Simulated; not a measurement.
## C (Fd-3m): least direct gap against volume

The cell of C (Fd-3m) is scaled evenly and the response computed anew at each volume, on one mesh.

The structure is cubic, space group Fd-3m (No. 227). Conventional cell: a = 3.567 Å, b = 3.567 Å, c = 3.567 Å, α = 90.00°, β = 90.00°, γ = 90.00°. C on site a is surrounded by 4 C at 1.54 Å.

Method: PBE, independent particles, k-mesh 12×12×12 with interpolation inside its cells, Gaussian parameter 0.1 eV.

Launch of the response step: `dft run input.yaml --threads 4 --pin off --max-ram 8192MiB --backend cpu --events-out ev --progress --plain --runs-dir out`. The series took 26 s in all, on 4 threads of Intel(R) Xeon(R) Processor @ 2.50GHz (Skylake/Cascade Lake), with other jobs on the host.

```tsv
V/V₀	V (Å³, primitive cell)	least direct gap (eV)
0.94	10.66	5.767
0.96	10.89	5.708
0.98	11.12	?
1.00	11.34	5.594
1.02	11.57	5.539
1.04	11.80	5.490
1.06	12.02	5.438
```

For small changes the quantity should be close to linear in ln V.

Working, on the rows shown:

| x = ln(V/V₀) | y = least direct gap |
| --- | --- |
| -0.0618754 | 5.767 |
| -0.040822 | 5.708 |
| 0 | 5.594 |
| 0.0198026 | 5.539 |
| 0.0392207 | 5.49 |
| 0.0582689 | 5.438 |

Means: x̄ = 0.0024325, ȳ = 5.5893. Σ(x − x̄)(y − ȳ) = -0.02955, Σ(x − x̄)² = 0.01079. Slope = -0.02955 / 0.01079 = -2.74; intercept = ȳ − slope · x̄ = 5.596. The line misses the rows shown by at most 0.0027 eV.

Question: Predict the last column of the withheld row from the fit.

Answer: At x = -0.020203 the line gives y = 5.6513 eV. The run gave 5.650 eV, so the interpolation is off by 0.0013 eV, 0.4 % of the range in the table.

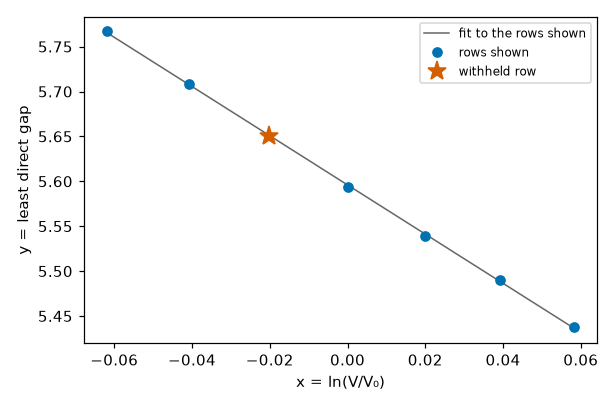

Between the rows on either side of x = 0 the slope is (5.539 − 5.65) / (0.019803 − (-0.020203)) = -2.775. That is a volume deformation potential of -2.8 eV: the least direct gap on this mesh widens by 28 meV for each per cent of compression. PBE gaps are as a rule too small.

[Logs are printed without paths, hosts, clocks, repeated set-up lines and the standing remarks that a program may print on its own settings, such as how far it seeks lower states.]
